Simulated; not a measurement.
# C₂H₆BrNSi: geometry relaxation (part 1 of 2)

C₂H₆BrNSi, SMILES C=C(Br)N[SiH3], computed with RKS PBE-D4/def2-SVP.

The geometry: force-field start. Figures and captions count atoms from 1; the log counts them from 0 in places.

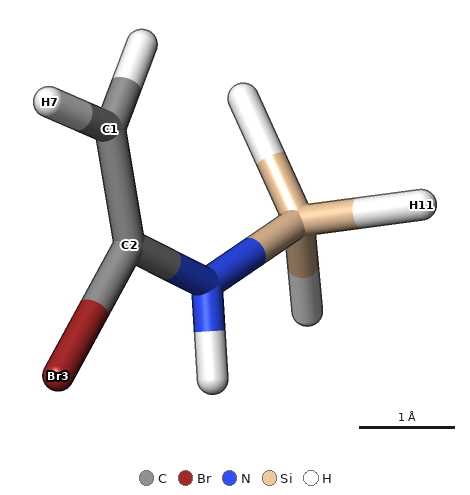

The input geometry (stick view, seen at a tilt; atoms are numbered from 1 in the order of the input). Bond lengths as drawn: Br–C 1.88 Å, C–C 1.30 Å, C–H 1.11 to 1.12 Å, C–N 1.37 Å, H–N 1.01 Å, H–Si 1.45 to 1.48 Å and N–Si 1.67 Å.

## The input
```yaml
crystal:
  periodic: [false, false, false]
  atoms:
    - {symbol: C, position_ang: [-0.003400, 1.420700, 1.095600]}
    - {symbol: C, position_ang: [-0.230800, 0.135900, 1.116000]}
    - {symbol: Br, position_ang: [-0.593800, -0.694100, 2.757800]}
    - {symbol: N, position_ang: [-0.125300, -0.722600, 0.054700]}
    - {symbol: Si, position_ang: [0.213300, -0.665100, -1.581100]}
    - {symbol: H, position_ang: [0.134300, 2.012600, 0.156800]}
    - {symbol: H, position_ang: [-0.070000, 2.067800, 1.990800]}
    - {symbol: H, position_ang: [-0.239100, -1.672400, 0.382600]}
    - {symbol: H, position_ang: [-0.258800, 0.641900, -2.090000]}
    - {symbol: H, position_ang: [-0.433400, -1.806400, -2.210200]}
    - {symbol: H, position_ang: [1.672200, -0.775300, -1.652300]}
basis:
  gaussian: {orbitals: def2-SVP}
hamiltonian: {xc: pbe, dispersion: d4}
relax: {f_tol: 0.03, max_steps: 200}
```

Command:
```bash
dft run in.yaml --threads 4 --pin off --events-out ev --progress --plain --max-ram 10444MiB
```

## The program's output
```
Functional definition: PBE
  name "PBE"
  cite "Perdew, Burke & Ernzerhof, Phys. Rev. Lett. 77, 3865 (1996) doi:10.1103/PhysRevLett.77.3865"
  parent pbe
  parameter kappa = 0.804
  parameter beta = 0.06672455060314922
  exchange = pbe_x(kappa = kappa, mu = beta*pi^2/3)
  correlation = pbe_c(beta = beta)
1377 factors; their error is unknown
mean field evaluation 1: about -81539.8048 eV, gradient 7.2e1 eV
mean field evaluation 2: about -81501.4747 eV, gradient 1.3e2 eV
mean field evaluation 4: about -81551.3904 eV, gradient 1.7e1 eV
mean field evaluation 8: about -81552.0585 eV, gradient 1.4e-1 eV
mean field evaluation 16: about -81551.9392 eV, gradient 4.0e-4 eV
mean field -81551.93923800 eV, -2996.9784891069 hartree, gradient 2.8e-5 eV, S^2 0.000000; 0 other end points of the search recorded, 0 dependent functions left out
the calculation of the forces begins
reference -81551.93927538 eV, -2996.9784904804 hartree; 37, 37 occupied and 85, 85 virtual orbitals, 1377 factors
relax step   1: F+E_penalty+E_count = -81552.22134388 eV  Δ(F+E_penalty+E_count) = +0.000e0 eV  max|allowed force component| = 4.025e0 eV/Å  Δτ_max = 0.0000 Å  (29 SCF iters, accepted)
these checks for a lower state are left out or cut short: starts, cluster_reference, orbital_swaps, neighbouring_geometries, increment
1377 factors; their error is unknown
mean field -81552.31945643 eV, -2996.9924618764 hartree, gradient 1.0e-5 eV, S^2 0.000000; 0 other end points of the search recorded, 0 dependent functions left out
[... from here on the field's lines of each further geometry are left out, up to the last ...]
relax step   2: F+E_penalty+E_count = -81552.59726497 eV  Δ(F+E_penalty+E_count) = -3.759e-1 eV  max|allowed force component| = 1.292e0 eV/Å  Δτ_max = 0.1664 Å  (30 SCF iters, accepted)
relax step   3: F+E_penalty+E_count = -81552.67502148 eV  Δ(F+E_penalty+E_count) = -7.776e-2 eV  max|allowed force component| = 5.656e-1 eV/Å  Δτ_max = 0.0969 Å  (30 SCF iters, accepted)
relax step   4: F+E_penalty+E_count = -81552.72223879 eV  Δ(F+E_penalty+E_count) = -4.722e-2 eV  max|allowed force component| = 1.279e-1 eV/Å  Δτ_max = 0.1999 Å  (29 SCF iters, accepted)
relax step   5: F+E_penalty+E_count = -81552.74204927 eV  Δ(F+E_penalty+E_count) = -1.981e-2 eV  max|allowed force component| = 1.670e-1 eV/Å  Δτ_max = 0.2000 Å  (29 SCF iters, accepted)
relax step   6: F+E_penalty+E_count = -81552.74631558 eV  Δ(F+E_penalty+E_count) = -4.266e-3 eV  max|allowed force component| = 2.281e-1 eV/Å  Δτ_max = 0.1951 Å  (29 SCF iters, accepted)
relax step   7: F+E_penalty+E_count = -81552.75036129 eV  Δ(F+E_penalty+E_count) = -4.046e-3 eV  max|allowed force component| = 8.254e-2 eV/Å  Δτ_max = 0.0491 Å  (31 SCF iters, accepted)
relax step   8: F+E_penalty+E_count = -81552.75240287 eV  Δ(F+E_penalty+E_count) = -2.042e-3 eV  max|allowed force component| = 2.609e-2 eV/Å  Δτ_max = 0.0506 Å  (30 SCF iters, accepted)
relax step   9: F+E_penalty+E_count = -81552.75310260 eV  Δ(F+E_penalty+E_count) = -6.997e-4 eV  max|allowed force component| = 9.528e-2 eV/Å  Δτ_max = 0.0726 Å  (30 SCF iters, accepted)
relax step  10: F+E_penalty+E_count = -81552.75351272 eV  Δ(F+E_penalty+E_count) = -4.101e-4 eV  max|allowed force component| = 9.772e-2 eV/Å  Δτ_max = 0.0253 Å  (31 SCF iters, accepted)
relax step  11: F+E_penalty+E_count = -81552.75481970 eV  Δ(F+E_penalty+E_count) = -1.307e-3 eV  max|allowed force component| = 2.196e-2 eV/Å  Δτ_max = 0.0545 Å  (30 SCF iters, accepted)
relax step  12: F+E_penalty+E_count = -81552.75529477 eV  Δ(F+E_penalty+E_count) = -4.751e-4 eV  max|allowed force component| = 1.181e-1 eV/Å  Δτ_max = 0.1061 Å  (30 SCF iters, accepted)
relax step  13: F+E_penalty+E_count = -81552.75590505 eV  Δ(F+E_penalty+E_count) = -6.103e-4 eV  max|allowed force component| = 8.064e-2 eV/Å  Δτ_max = 0.0232 Å  (31 SCF iters, accepted)
relax step  14: F+E_penalty+E_count = -81552.75633552 eV  Δ(F+E_penalty+E_count) = -4.305e-4 eV  max|allowed force component| = 4.608e-2 eV/Å  Δτ_max = 0.0276 Å  (31 SCF iters, accepted)
relax step  15: F+E_penalty+E_count = -81552.75650157 eV  Δ(F+E_penalty+E_count) = -1.661e-4 eV  max|allowed force component| = 3.262e-2 eV/Å  Δτ_max = 0.0215 Å  (31 SCF iters, accepted)
the calculation of the forces begins
reference -81552.47505286 eV, -2996.9981799397 hartree; 37, 37 occupied and 85, 85 virtual orbitals, 1377 factors
relax step  16: F+E_penalty+E_count = -81552.75654034 eV  Δ(F+E_penalty+E_count) = -3.877e-5 eV  max|allowed force component| = 2.630e-2 eV/Å  Δτ_max = 0.0146 Å  (31 SCF iters, accepted)
1377 factors; their error is unknown
mean field evaluation 128: about -81508.0305 eV, gradient 1.2e2 eV
```

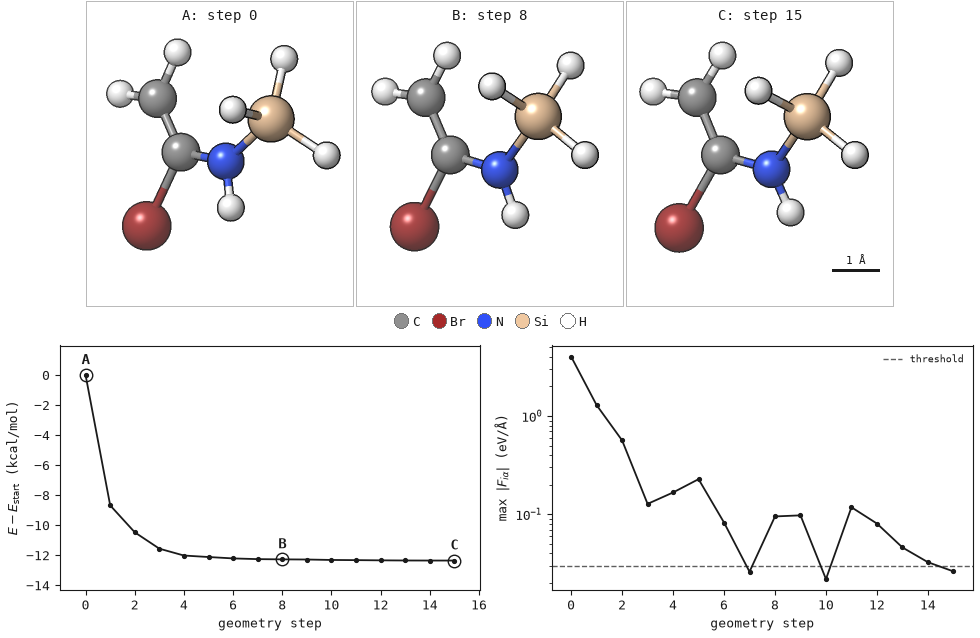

Frames of the relaxation (ball-and-stick view, seen at a tilt) above the curves, on which the letters mark them (the first geometry is step 0 here and step 1 in the log).

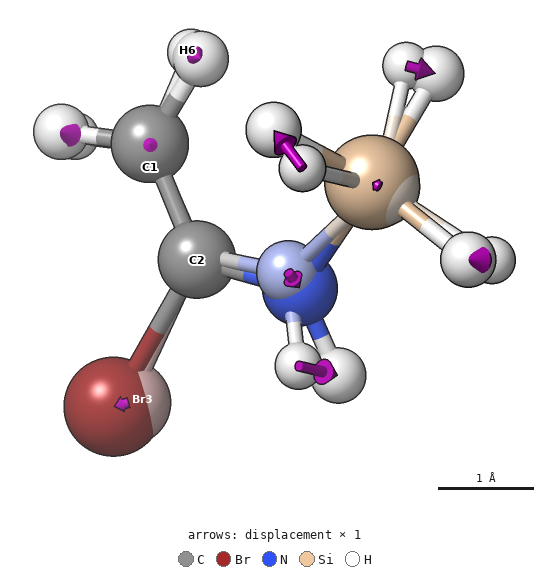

Start (faint) and end (solid) with the displacements as pink arrows, at true length (ball-and-stick view, seen at a tilt). The two geometries are laid on each other by the best rigid fit. H8 moves most after the best rigid fit: 0.64 Å. By element the largest moves are H 0.64 Å, N 0.26 Å, Br 0.17 Å, C 0.12 Å, Si 0.10 Å. Distances before and after: N4–Si5 1.671 → 1.769 Å, C2–Br3 1.875 → 1.926 Å, C1–C2 1.305 → 1.351 Å, Si5–H10 1.455 → 1.500 Å. Among the angles that change: C2–N4–Si5 138.8° → 124.5°, Si5–N4–H8 111.9° → 119.9°, H6–C1–H7 112.1° → 118.5°. The energy falls by 12.3 kcal/mol in 15 geometry steps. Largest force component: 4 eV/Å at the start, 0.026 eV/Å at the end. (Atoms are counted from 1 in the order of the input.)

```
mean field -81552.47501536 eV, -2996.9981785616 hartree, gradient 2.6e-5 eV, S^2 0.000000; 1 other end points of the search recorded, 0 dependent functions left out
the calculation of the forces begins
reference -81552.47505286 eV, -2996.9981799397 hartree; 37, 37 occupied and 85, 85 virtual orbitals, 1377 factors
Total energy: -81552.75657784 eV, -2997.0085257919 hartree
Atom 0 at     0.088090     1.397184     1.029675 Å, force     0.011181     0.003977    -0.023985 eV/Å
Atom 1 at    -0.220611     0.086786     1.146299 Å, force    -0.020314     0.004953     0.001364 eV/Å
Atom 2 at    -0.472189    -0.679142     2.895702 Å, force     0.005278    -0.001356    -0.005598 eV/Å
Atom 3 at    -0.341867    -0.838789     0.126385 Å, force     0.013720     0.010073    -0.013791 eV/Å
Atom 4 at     0.240482    -0.591803    -1.525378 Å, force     0.003075     0.003431     0.010536 eV/Å
Atom 5 at     0.162951     1.860118     0.031930 Å, force    -0.002012    -0.010593     0.026304 eV/Å
Atom 6 at     0.270207     2.022232     1.910797 Å, force    -0.000650     0.002488    -0.002106 eV/Å
Atom 7 at    -0.864912    -1.684209     0.360656 Å, force    -0.007073    -0.007813     0.004967 eV/Å
Atom 8 at    -0.520394     0.482353    -2.258239 Å, force    -0.000169    -0.005041     0.004217 eV/Å
Atom 9 at     0.033046    -1.910104    -2.211151 Å, force    -0.000121     0.000522    -0.000119 eV/Å
Atom 10 at     1.690398    -0.201626    -1.485977 Å, force    -0.002916    -0.000641    -0.001789 eV/Å
Dipole moment:    -0.045468    -0.154822    -0.284478 e Å
```

## Trajectory as extended XYZ (Å, eV, eV/Å), 16 frames, from step=1 to step=16
```
11
Properties=species:S:1:pos:R:3:forces:R:3 step=1 energy=-81552.22134
C    -0.0034    1.4207    1.0956    0.1681   4.0245  -0.1125
C    -0.2308    0.1359    1.1160    0.3429  -1.2269  -0.4059
Br   -0.5938   -0.6941    2.7578   -0.2184  -0.5555   0.7778
N    -0.1253   -0.7226    0.0547   -1.2687  -1.2994   2.3147
Si    0.2133   -0.6651   -1.5811    0.6934   1.0738  -1.3779
H     0.1343    2.0126    0.1568    0.1399  -0.5989   0.2511
H    -0.0700    2.0678    1.9908   -0.0656  -0.3796  -0.1196
H    -0.2391   -1.6724    0.3826   -0.1428  -0.6390   0.1292
H    -0.2588    0.6419   -2.0900   -0.0995   0.2915  -0.3980
H    -0.4334   -1.8064   -2.2102   -0.3825  -0.6641  -0.4372
H     1.6722   -0.7753   -1.6523    0.8330  -0.0263  -0.6216
11
Properties=species:S:1:pos:R:3:forces:R:3 step=2 energy=-81552.59727
C    -0.0491    1.4638    1.1100    0.4374   1.0438  -0.4291
C    -0.2138    0.1314    1.1631    0.0741   0.3199  -0.4091
Br   -0.6103   -0.7111    2.8230   -0.1222  -0.1217   0.2371
N    -0.1440   -0.7580    0.1052   -0.4490  -0.8310   1.2920
Si    0.2264   -0.6512   -1.5664    0.5608   0.5594  -1.0647
H     0.2755    1.9746    0.1617   -0.3198  -0.4677   0.5063
H    -0.1618    2.1207    1.9857   -0.0059  -0.2320  -0.0199
H    -0.2643   -1.7192    0.4290   -0.0341  -0.1374   0.0107
H    -0.2665    0.6420   -2.1406   -0.0478   0.0630   0.0057
H    -0.4365   -1.8007   -2.2378   -0.1253  -0.2349  -0.0439
H     1.7097   -0.7494   -1.8124    0.0317   0.0386  -0.0852
11
Properties=species:S:1:pos:R:3:forces:R:3 step=3 energy=-81552.67502
C    -0.0072    1.4659    1.1068    0.0150   0.0871  -0.5576
C    -0.2088    0.1277    1.1738    0.0901   0.3499  -0.2939
Br   -0.6576   -0.6945    2.8486    0.0404   0.0301   0.0330
N    -0.1643   -0.7915    0.1310   -0.1287  -0.3611   0.4884
Si    0.2522   -0.6320   -1.5651    0.1795   0.1485  -0.4371
H     0.1966    1.9453    0.1138   -0.0297  -0.2968   0.5656
H    -0.0966    2.1196    1.9826   -0.0074  -0.0891   0.0057
H    -0.3049   -1.7558    0.4492   -0.0410   0.0992  -0.0323
H    -0.2706    0.6628   -2.1257   -0.0201  -0.0381   0.0832
H    -0.4124   -1.8028   -2.2367    0.0357   0.0221   0.0410
H     1.7388   -0.7018   -1.8577   -0.1338   0.0483   0.1038
11
Properties=species:S:1:pos:R:3:forces:R:3 step=4 energy=-81552.72224
C     0.0341    1.4458    1.0818   -0.0020   0.0169  -0.0408
C    -0.2219    0.1216    1.1447    0.0464   0.0004   0.0905
Br   -0.6501   -0.6479    2.8576   -0.0321  -0.0314  -0.0214
N    -0.2200   -0.8201    0.1286    0.0317   0.0373  -0.0853
Si    0.2419   -0.6175   -1.5729   -0.0610  -0.0045   0.1279
H     0.2915    1.9184    0.1240    0.0143   0.0226  -0.0952
H    -0.0263    2.0797    1.9741    0.0231  -0.0364  -0.0220
H    -0.4320   -1.7667    0.4442   -0.0332  -0.0490  -0.0062
H    -0.4047    0.6097   -2.1513   -0.0038  -0.0071   0.0369
H    -0.2793   -1.8599   -2.2354    0.0386   0.0125  -0.0115
H     1.7320   -0.5201   -1.7746   -0.0220   0.0386   0.0272
```

Cost: the run behind this (11 atoms in its input) took 27 s of wall time on 4 threads of Arm Neoverse V1. The host was shared with other jobs. The program was a development build.
